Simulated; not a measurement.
# NS (doublet): wave-function methods side by side at distance N1–S2 = 1.321 Å, cc-pVDZ

How much of the correlation energy of NS (doublet) does each wave-function method recover here?

Computed with an electronic-structure code, Gaussian basis. Level: cc-pVDZ, core rule «outside noble gas», up to 6 orbitals frozen.

To be run: UHF; CCSD(T) on ROHF; CCSD(T) on UHF; BCCD(T) on ROHF; CISD; CCSDT(Q) on ROHF; CCSDT(Q) on UHF; CASSCF and MRCISD+Q, 3 electrons in 3 orbitals; CASSCF and NEVPT2, 3 electrons in 3 orbitals; CASSCF and MRCISD+Q, 11 electrons in 8 orbitals; CASSCF and NEVPT2, 11 electrons in 8 orbitals.

27 further runs of the same task are left out: 7 for a known fault of the program, 17 that didn't finish, 3 set aside as unsound or not needed.

### Step 1. What is computed

The geometry derives from a PBE0/def2-TZVP stationary point (not a proven minimum). One bond is set to the value named and the two fragments are kept rigid.

2 atoms, charge 0, spin multiplicity 2.

Atoms are counted from 1 here; the program's logs count them from 0.

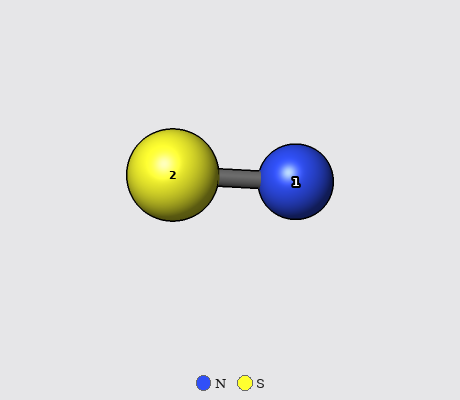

The geometry (nitrogen blue, sulfur yellow); atoms are numbered from 1 in the order of the file.

In the tables R marks a restricted open-shell determinant and U an unrestricted one; 'valence' is the active space of 11 electrons in 8 orbitals; 'pair' is the active space of 3 electrons in 3 orbitals; energies count from the table's Hartree-Fock row.

### Step 2. UHF

Input file in.yaml:

```yaml
crystal:
  periodic: [false, false, false]
  atoms:
    - {symbol: N, position_ang: [0.000000, 0.000000, 0.000000]}
    - {symbol: S, position_ang: [0.000000, 0.000000, 1.321000]}
basis:
  gaussian: {orbitals: cc-pVDZ}
magnetization: {spin_polarized: true, initial_magnetization: 1}
hamiltonian: {xc: hf}
output: {orbitals: {seedname: orbitals}}
```

The run is started by

```sh
> dft run in.yaml --threads 1 --pin off --events-out ev --progress --plain --max-ram 2393MiB
```

Output:

```text
Functional definition: HF
  name "HF"
  cite "Fock, Z. Phys. 61, 126 (1930) doi:10.1007/BF01340294"
  parent pbe
  exchange = exact_x
  correlation = 0
330 factors; integrals over basis functions are off by at most 1.4e-3 eV
mean field evaluation 1: about -12294.2027 eV, gradient 1.8e1 eV
mean field evaluation 2: about -12294.2122 eV, gradient 1.8e1 eV
mean field evaluation 4: about -12295.7713 eV, gradient 1.8e0 eV
mean field evaluation 8: about -12295.8169 eV, gradient 1.9e-1 eV
mean field evaluation 16: about -12282.1713 eV, gradient 2.2e1 eV
mean field evaluation 32: about -12278.8289 eV, gradient 1.7e1 eV
mean field evaluation 64: about -12295.8041 eV, gradient 1.8e-1 eV
mean field -12295.82205689 eV, -451.8631261833 hartree, gradient 2.1e-5 eV, S^2 0.778722; 0 other end points of the search recorded, 0 dependent functions left out
reference -12295.82205689 eV, -451.8631261833 hartree; 12, 11 occupied and 20, 21 virtual orbitals, 330 factors
Total energy: -12295.82205689 eV, -451.8631261833 hartree
```

It took 1.3 s on 1 thread of Intel Xeon Platinum 8488C, shared host.

From the report: ⟨S²⟩ of the determinant 0.779 (pure doublet: 0.75).

### Step 3. CCSD(T) on ROHF

Input file in.yaml:

```yaml
crystal:
  periodic: [false, false, false]
  atoms:
    - {symbol: N, position_ang: [0.000000, 0.000000, 0.000000]}
    - {symbol: S, position_ang: [0.000000, 0.000000, 1.321000]}
basis:
  gaussian: {orbitals: cc-pVDZ}
magnetization: {spin_polarized: false, initial_magnetization: 1}
correlation: {method: ccsd_t, electrons: outside_noble_gas}
output: {forces: true}
```

Launched as before.

Output, cut to the lines that bear on the results:

```text
Functional definition: HF
  name "HF"
  cite "Fock, Z. Phys. 61, 126 (1930) doi:10.1007/BF01340294"
  parent pbe
[...]
330 factors; integrals over basis functions are off by at most 1.4e-3 eV
[...]
mean field -12295.62084074 eV, -451.8557316259 hartree, gradient 3.4e-6 eV, S^2 0.750000; 2 other end points of the search recorded, 0 dependent functions left out
[...]
6 core orbitals not correlated: weight in the atoms' cores, before any rotation towards them, 1.000 or more for the frozen orbitals, at most 0.000 for the correlated occupied ones
reference -12295.62084074 eV, -451.8557316259 hartree; 6, 5 occupied and 20, 21 virtual orbitals, 330 factors
second order -7.25199704 eV of doubles, -0.11997863 eV of singles
cycle   1  -7.40754738 eV  change   -3.2e-2 eV  update   6.9e-2
[...]
cycle  12  -7.69402656 eV  change   -2.6e-7 eV  update   9.8e-7
perturbative correction -0.28204519 eV, -0.0103649695 hartree
[...]
Total energy: -12303.59691248 eV, -452.1488468563 hartree
Atom 0 at     0.000000     0.000000     0.000000 Å, force    -0.000000     0.000000   -20.812025 eV/Å
Atom 1 at     0.000000     0.000000     1.321000 Å, force    -0.000000    -0.000000    20.812025 eV/Å
Dipole moment:     0.000000     0.000000     0.417027 e Å
```

It took 1.1 s on 1 thread of Intel Xeon Platinum 8488C, shared host.

From the report: correlation -7.9761 eV; T1 0.016; largest double amplitude 0.11.

### Step 4. CCSD(T) on UHF

Edit in.yaml of step 3 so:

```diff
@@ -7,3 +7,3 @@
   gaussian: {orbitals: cc-pVDZ}
-magnetization: {spin_polarized: false, initial_magnetization: 1}
+magnetization: {spin_polarized: true, initial_magnetization: 1}
 correlation: {method: ccsd_t, electrons: outside_noble_gas}
```

The command is unchanged.

Output, cut to the lines that bear on the results:

```text
Functional definition: HF
  name "HF"
  cite "Fock, Z. Phys. 61, 126 (1930) doi:10.1007/BF01340294"
  parent pbe
[...]
330 factors; integrals over basis functions are off by at most 1.4e-3 eV
[...]
mean field -12295.82205689 eV, -451.8631261833 hartree, gradient 3.7e-6 eV, S^2 0.778721; 4 other end points of the search recorded, 0 dependent functions left out
6 core orbitals not correlated: weight in the atoms' cores, before any rotation towards them, 1.000 or more for the frozen orbitals, at most 0.000 for the correlated occupied ones
reference -12295.82205689 eV, -451.8631261833 hartree; 6, 5 occupied and 20, 21 virtual orbitals, 330 factors
second order -7.01870803 eV of doubles, -0.00000000 eV of singles
cycle   1  -7.19155787 eV  change   -1.7e-1 eV  update   7.2e-2
[...]
cycle  13  -7.50425906 eV  change    1.4e-6 eV  update   4.5e-7
perturbative correction -0.26849581 eV, -0.0098670392 hartree
[...]
Total energy: -12303.59481177 eV, -452.1487696563 hartree
Atom 0 at     0.000000     0.000000     0.000000 Å, force    -0.000000    -0.000000   -20.777040 eV/Å
Atom 1 at     0.000000     0.000000     1.321000 Å, force     0.000000    -0.000000    20.777040 eV/Å
Dipole moment:    -0.000000     0.000000     0.417535 e Å
```

Wall time 1 s (1 thread of Intel Xeon Platinum 8488C, shared host).

From the report: ⟨S²⟩ of the determinant 0.779 (pure doublet: 0.75); correlation -7.7728 eV; T1 0.019; largest double amplitude 0.11.

### Step 5. BCCD(T) on ROHF

Input file in.yaml:

```yaml
crystal:
  periodic: [false, false, false]
  atoms:
    - {symbol: N, position_ang: [0.000000, 0.000000, 0.000000]}
    - {symbol: S, position_ang: [0.000000, 0.000000, 1.321000]}
basis:
  gaussian: {orbitals: cc-pVDZ}
magnetization: {spin_polarized: false, initial_magnetization: 1}
correlation: {method: bccd_t, electrons: outside_noble_gas}
```

The command is unchanged.

Output, cut to the lines that bear on the results:

```text
Functional definition: HF
  name "HF"
  cite "Fock, Z. Phys. 61, 126 (1930) doi:10.1007/BF01340294"
  parent pbe
[...]
330 factors; integrals over basis functions are off by at most 1.4e-3 eV
[...]
mean field -12295.62084074 eV, -451.8557316259 hartree, gradient 3.4e-6 eV, S^2 0.750000; 2 other end points of the search recorded, 0 dependent functions left out
[...]
6 core orbitals not correlated: weight in the atoms' cores, before any rotation towards them, 1.000 or more for the frozen orbitals, at most 0.000 for the correlated occupied ones
reference -12295.62084074 eV, -451.8557316259 hartree; 6, 5 occupied and 20, 21 virtual orbitals, 330 factors
second order -7.25199704 eV of doubles, -0.11997863 eV of singles
cycle   1  -7.42484099 eV  change   -5.0e-2 eV  update   6.9e-2
[...]
cycle  11  -7.68600170 eV  change   -1.6e-6 eV  update   6.6e-6
perturbative correction -0.28931232 eV, -0.0106320317 hartree
Total energy: -12303.59615475 eV, -452.1488190102 hartree
```

Wall time 0.69 s (1 thread of Intel Xeon Platinum 8488C, shared host).

From the report: correlation -7.9753 eV; largest double amplitude 0.11.

### Step 6. CISD

Edit in.yaml of step 5 so:

```diff
@@ -8,2 +8,2 @@
 magnetization: {spin_polarized: false, initial_magnetization: 1}
-correlation: {method: bccd_t, electrons: outside_noble_gas}
+correlation: {active_space: {ras: {orbitals: [5, 1, 20], electrons: 11, max_holes: 2, max_particles: 2}, fixed_orbitals: true}}
```

Same command.

Output:

```text
Functional definition: HF
  name "HF"
  cite "Fock, Z. Phys. 61, 126 (1930) doi:10.1007/BF01340294"
  parent pbe
  exchange = exact_x
  correlation = 0
330 factors; integrals over basis functions are off by at most 1.4e-3 eV
mean field evaluation 1: about -12294.1628 eV, gradient 2.3e1 eV
mean field evaluation 2: about -12294.1723 eV, gradient 2.3e1 eV
mean field evaluation 4: about -12295.5960 eV, gradient 1.9e0 eV
mean field evaluation 8: about -12295.6208 eV, gradient 6.3e-2 eV
mean field evaluation 16: about -12295.6204 eV, gradient 3.3e-1 eV
mean field -12295.62084074 eV, -451.8557316259 hartree, gradient 3.4e-6 eV, S^2 0.750000; 2 other end points of the search recorded, 0 dependent functions left out
reference -12295.62084074 eV, -451.8557316259 hartree; 12, 11 occupied and 20, 21 virtual orbitals, 330 factors
state -12302.76580196 eV, -452.1183041078 hartree
Total energy: -12302.76580196 eV, -452.1183041078 hartree
```

Run time: 1 s. Hardware: 1 thread of Intel Xeon Platinum 8488C, shared host.

From the report: 7,006 determinants.

### Step 7. CCSDT(Q) on ROHF

Edit in.yaml of step 6 so:

```diff
@@ -8,2 +8,2 @@
 magnetization: {spin_polarized: false, initial_magnetization: 1}
-correlation: {active_space: {ras: {orbitals: [5, 1, 20], electrons: 11, max_holes: 2, max_particles: 2}, fixed_orbitals: true}}
+correlation: {method: ccsdt_q, electrons: outside_noble_gas}
```

Launched as before.

Output, cut to the lines that bear on the results:

```text
Functional definition: HF
  name "HF"
  cite "Fock, Z. Phys. 61, 126 (1930) doi:10.1007/BF01340294"
  parent pbe
[...]
585 factors; integrals over basis functions are off by at most 1.6e-7 eV
[...]
mean field -12295.62092598 eV, -451.8557347584 hartree, gradient 3.4e-6 eV, S^2 0.750000; 2 other end points of the search recorded, 0 dependent functions left out
[...]
6 core orbitals not correlated: weight in the atoms' cores, before any rotation towards them, 1.000 or more for the frozen orbitals, at most 0.000 for the correlated occupied ones
reference -12295.62092598 eV, -451.8557347584 hartree; 6, 5 occupied and 20, 21 virtual orbitals, 585 factors
second order -7.25201181 eV of doubles, -0.11997842 eV of singles
cycle   1  -7.40755830 eV  change   -3.2e-2 eV  update   8.3e-2
[...]
cycle  15  -7.98630250 eV  change    3.7e-8 eV  update   7.3e-7
perturbative correction -0.02917672 eV, -0.0010722247 hartree
Total energy: -12303.63640520 eV, -452.1502981867 hartree
```

It took 6.5 s on 1 thread of Intel Xeon Platinum 8488C, shared host.

From the report: correlation -8.0155 eV; T1 0.015; largest double amplitude 0.12.

### Step 8. CCSDT(Q) on UHF

Edit in.yaml of step 7 so:

```diff
@@ -7,3 +7,3 @@
   gaussian: {orbitals: cc-pVDZ}
-magnetization: {spin_polarized: false, initial_magnetization: 1}
+magnetization: {spin_polarized: true, initial_magnetization: 1}
 correlation: {method: ccsdt_q, electrons: outside_noble_gas}
```

Same command.

Output, cut to the lines that bear on the results:

```text
Functional definition: HF
  name "HF"
  cite "Fock, Z. Phys. 61, 126 (1930) doi:10.1007/BF01340294"
  parent pbe
[...]
585 factors; integrals over basis functions are off by at most 1.6e-7 eV
[...]
mean field -12295.82214185 eV, -451.8631293054 hartree, gradient 3.7e-6 eV, S^2 0.778721; 4 other end points of the search recorded, 0 dependent functions left out
6 core orbitals not correlated: weight in the atoms' cores, before any rotation towards them, 1.000 or more for the frozen orbitals, at most 0.000 for the correlated occupied ones
reference -12295.82214185 eV, -451.8631293054 hartree; 6, 5 occupied and 20, 21 virtual orbitals, 585 factors
second order -7.01872245 eV of doubles, -0.00000000 eV of singles
cycle   1  -7.19156971 eV  change   -1.7e-1 eV  update   8.4e-2
[...]
cycle  15  -7.78667950 eV  change   -7.2e-7 eV  update   1.0e-6
perturbative correction -0.02797522 eV, -0.0010280704 hartree
Total energy: -12303.63679657 eV, -452.1503125694 hartree
```

Run time: 5.5 s. Hardware: 1 thread of Intel Xeon Platinum 8488C, shared host.

From the report: ⟨S²⟩ of the determinant 0.779 (pure doublet: 0.75); correlation -7.8147 eV; T1 0.019; largest double amplitude 0.12.

(Continued in part 2 of 2.)
